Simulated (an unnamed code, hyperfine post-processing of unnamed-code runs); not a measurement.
# 29Si NMR of paramagnetic CaCoSi2O6 (Pyroxene-ideal), part 2 of 2

Aim: the shifts that the unpaired electrons of Co give to the NMR lines of 29Si, 17O and 43Ca in CaCoSi2O6 (Pyroxene-ideal) at 298 K.

DFT, PBEsol+U, plane-wave PAW, default files, collinear spin, scalar-relativistic.

So far. Step 3 (One ion reversed at a time): In mean-field theory Θ = ΔE (S + 1) / (6 S k_B): Θ = 21 K. Couplings between an ion and its own images are missing, but in this cell they lie beyond the nearest magnetic neighbours. Θ = 0 is used for the shifts.

## Step 4: Cost against result

Spin transfer to the ligands hangs on how far the functional delocalises the open shell, so other levels show how much the fields depend on it.

Contact fields (T) with all moments parallel; times on 4 threads of Intel Xeon at 2.80GHz (Skylake/Cascade Lake), shared host. Each level takes the cutoff that its files ask for.

```
              level  moment (μB)     time    Si   O(1)  O(2)  O(3)       Ca
PBEsol +U Co 3.3 eV         6.00     76 s  1.61  0.209  4.53  6.97  -0.0908
r2SCAN +U Co 2.5 eV         6.00  2.2 min  1.42  0.172  4.53  7.12   -0.142
             r2SCAN         6.00  2.2 min  1.56  0.196  5.17  8.02   -0.153
```

## Step 5: Scaling to the paramagnet

The shift is δ = B · g μB (S + 1) / (3 k_B (T − Θ)) with g = 2; at 298 K and Θ = 0 K one tesla gives 3757 ppm. The anisotropy is a sum over point dipoles on the Co ions, scaled alike; on atoms bound to Co, spin in their own p shell adds an anisotropy that this leaves out.

```
site  nucleus  δ_iso (ppm)  with the calculated Θ  reduced anisotropy (ppm)  asymmetry
  Si     29Si         6060                   6510                       926       0.47
O(1)      17O          784                    842                      -426       0.89
O(2)      17O        17000                  18300                      2580       0.22
O(3)      17O        26200                  28100                     -2380       0.51
  Ca     43Ca         -341                   -367                      -619       0.07
```

The reduced anisotropy is δ_zz − δ_iso, with zz the principal value farthest from δ_iso. The Weiss constant adds its own doubt: exchange couplings from semilocal functionals with a U can miss even their sign, and a Θ lower by 100 K would lower every shift by 25 %.

29Si MAS at 9.4 T (79.6 MHz), 60 kHz, 298 K; contact and dipolar shift alone, no orbital or quadrupolar part; lines under 1.5 % of the strongest are left out. Lines of the NMR spectrum (strongest = 100):

```
position (ppm)      label  intensity
        5306.1      Si -1         13
        6060.1  Si centre        100
        6814.1      Si +1         10
        7568.1      Si +2        2.6
```

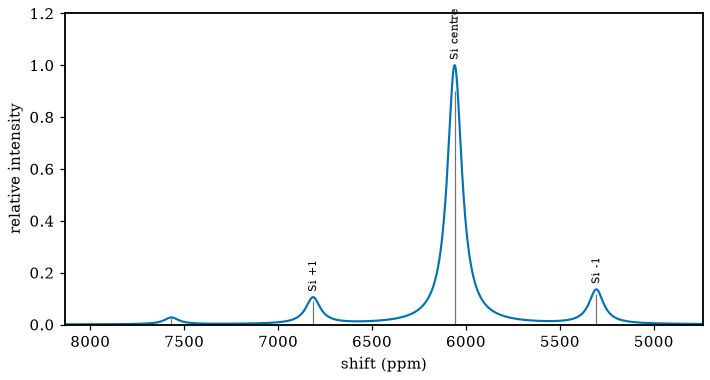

The NMR spectrum, broadened with Lorentzians of width 94 ppm; bars mark the lines.

## Step 6: A run that failed

One trial run was spoilt on purpose (mixing far too weak).

Contents of input.yaml:

```yaml
crystal:
  lattice:
    - [4.8925, -4.55, 0.0]
    - [4.8925, 4.55, 0.0]
    - [-1.6671186648, 0.0, 4.9824924845]
  atoms:
    - { symbol: Co, position: [0.9063808298, 0.0936191702, 0.25], spin: 3.0 }
    - { symbol: Co, position: [0.0936191702, 0.9063808298, 0.75], spin: 3.0 }
    - { symbol: Ca, position: [0.2900905855, 0.7099094145, 0.25] }
    - { symbol: Ca, position: [0.7099094145, 0.2900905855, 0.75] }
    - { symbol: Si, position: [0.3805504487, 0.1971600731, 0.2343593641] }
    - { symbol: Si, position: [0.8028399269, 0.6194495513, 0.2656406359] }
    - { symbol: Si, position: [0.6194495513, 0.8028399269, 0.7656406359] }
    - { symbol: Si, position: [0.1971600731, 0.3805504487, 0.7343593641] }
    - { symbol: O, position: [0.364852725, 0.34450832, 0.0142886916] }
    - { symbol: O, position: [0.65549168, 0.635147275, 0.4857113084] }
    - { symbol: O, position: [0.635147275, 0.65549168, 0.9857113084] }
    - { symbol: O, position: [0.34450832, 0.364852725, 0.5142886916] }
    - { symbol: O, position: [0.6100627547, 0.1091843777, 0.3148679221] }
    - { symbol: O, position: [0.8908156223, 0.3899372453, 0.1851320779] }
    - { symbol: O, position: [0.3899372453, 0.8908156223, 0.6851320779] }
    - { symbol: O, position: [0.1091843777, 0.6100627547, 0.8148679221] }
    - { symbol: O, position: [0.2017981713, 0.029063229, 0.1480261068] }
    - { symbol: O, position: [0.970936771, 0.7982018287, 0.3519738932] }
    - { symbol: O, position: [0.7982018287, 0.970936771, 0.8519738932] }
    - { symbol: O, position: [0.029063229, 0.2017981713, 0.6480261068] }
magnetization:
  spin_polarized: true
kpoints:
  mp_grid: { grid: [4, 4, 5] }
scf:
  lower_state_search: "off"
  occupations: { method: fermi_dirac, width: 0.02 }
  mixing: { algorithm: anderson, beta: 0.005, ndim: 1 }
  max_iter: 50
hamiltonian:
  xc: pbesol
  hubbard: [{ species: Co, l: d, u_eff: 3.3 }]
output:
  efg:
    contact_densities: true
    quadrupole_moments_barn: { Co: 0.42, Ca: -0.0408, O: -0.02558 }
  forces: true
```

Command:

```bash
$ dft run input.yaml --threads 4 --pin off --max-ram 8192MiB --backend cpu --events-out ev --progress --plain --runs-dir out
```

Numbers of over 12 decimals in the logs are rounded to 6 here.

Output:

```text
Co: projections on atomic orbitals take those of the free atom [Ne] 3s2 3p6 3d7 4s2, of charge +0.00 (hamiltonian.pseudopotentials.projection_atoms); the dataset's partial waves leave at most 1.4e-6 of an orbital's norm unspanned inside its sphere
Ca: projections on atomic orbitals take those of the free atom [Ne] 3s2 3p6 4s2, of charge +0.00 (hamiltonian.pseudopotentials.projection_atoms); the dataset's partial waves leave at most 2.9e-7 of an orbital's norm unspanned inside its sphere
Si: projections on atomic orbitals take those of the free atom [Ne] 3s2 3p2, of charge +0.00 (hamiltonian.pseudopotentials.projection_atoms); the dataset's partial waves leave at most 6.1e-8 of an orbital's norm unspanned inside its sphere
O: projections on atomic orbitals take those of the free atom [He] 2s2 2p4, of charge +0.00 (hamiltonian.pseudopotentials.projection_atoms); the dataset's partial waves leave at most 1.9e-8 of an orbital's norm unspanned inside its sphere
Engine: dft, x86_64-unknown-linux-gnu
Pseudopotentials: kind: paw
[...]
SCF iter  33: F=—  HF=-23013.746627 eV  |F-HF|=—  |Δ(HF+E_count)|=   1.78e-1  Δρ=9.53e-2 (↑5.28e-2 ↓9.53e-2)  dr2=6.17e1  dr2_m=1.41e0  M=4.711 μB ∫|m|=4.786 μB  ethr=7.04e-7  ⟨swp⟩=1.0  Hψ=13641  notcnv=0
Mixer restart at iter 33: flushing history
iteration 33: the SCF's residuals had fallen too slowly under its mixing. It goes on by minimising its free energy, and can end on another state than longer mixing would; under `scf.algorithm: density_mixing` no SCF does so, but by `scf.convergence.dm_fallback`
SCF iter  34: F=—  HF=-23013.022424 eV  |F-HF|=—  |Δ(HF+E_count)|=   7.24e-1  Δρ=4.88e-2 (↑4.67e-2 ↓4.88e-2)  dr2=1.89e1  dr2_m=8.49e-2  M=6.000 μB ∫|m|=6.074 μB  ethr=7.04e-7  ⟨swp⟩=8.9  Hψ=55788  notcnv=0
SCF iter  35: F=—  HF=-23007.827162 eV  |F-HF|=—  |Δ(HF+E_count)|=    5.20e0  Δρ=1.72e-2 (↑1.49e-2 ↓1.72e-2)  dr2=1.59e0  dr2_m=1.31e-2  M=6.000 μB ∫|m|=6.042 μB  ethr=7.04e-7  ⟨swp⟩=11.6  Hψ=46812  notcnv=0
SCF iter  36: F=—  HF=-23007.379822 eV  |F-HF|=—  |Δ(HF+E_count)|=   4.47e-1  Δρ=1.81e-3 (↑9.45e-4 ↓1.81e-3)  dr2=8.75e-3  dr2_m=1.29e-3  M=6.000 μB ∫|m|=6.056 μB  ethr=7.04e-7  ⟨swp⟩=9.1  Hψ=36624  notcnv=0
SCF iter  37: F=—  HF=-23007.497642 eV  |F-HF|=—  |Δ(HF+E_count)|=   1.18e-1  Δρ=1.05e-3 (↑1.05e-3 ↓5.87e-4)  dr2=1.98e-3  dr2_m=4.33e-4  M=6.000 μB ∫|m|=6.064 μB  ethr=7.04e-7  ⟨swp⟩=7.9  Hψ=33988  notcnv=0
```

The job ended after 4.3 min (4 threads of Intel Xeon at 2.80GHz (Skylake/Cascade Lake), shared host; peak memory 3.2 GiB).

It was cut off at its time limit. It gives no fields.

## Step 7: Results

```
spin of Co                                   : 1.50
Weiss constant, mean field (rough, not used) : 21 K
29Si contact shift at 298 K, Θ = 0 K         : 6060 ppm
17O contact shift at 298 K, Θ = 0 K          : 784, 17000, 26200 ppm
43Ca contact shift at 298 K, Θ = 0 K         : -341 ppm
```

**Reading.** At 298 K the Co moments shift 29Si on Si by 6060 ppm, 17O on O(1) by 784 ppm, 17O on O(2) by 17000 ppm, 17O on O(3) by 26200 ppm and 43Ca on Ca by -341 ppm, scaled with a pure Curie law. No measured Weiss constant is at hand, and the one from single flips is too rough to scale with, so the shifts are given for a pure Curie law; each 30 K of Θ would move them by about 10 %. The calculated Θ of 21 K would multiply them by 1.07. Over the levels shown that keep the moment, the field at Si runs from 1.42 T (r2SCAN +U Co 2.5 eV) to 1.61 T (PBEsol +U Co 3.3 eV). All this holds only well above the ordering temperature and the strongest exchange, neither of which is computed. The orbital (chemical) shift and the pseudocontact shift from g anisotropy are not included. The moment is taken as spin only; Co in this state can carry an orbital part, which raises the real effective moment. For anions bound to the magnetic ion the point-dipole anisotropy lacks the spin in their own p orbitals, and their lines are broad and relax fast. The dipole sum is for a spherical crystallite; bulk susceptibility, which broadens real lines, and quadrupolar couplings are left out.

[Logs are printed without paths, hosts, clocks, repeated set-up lines and the standing remarks that a program may print on its own settings, such as how far it seeks lower states.]

[Hosts, paths, dates, database ids (printed as entryN), source tags and the programs' standing remarks are cut or masked in the printed files.]
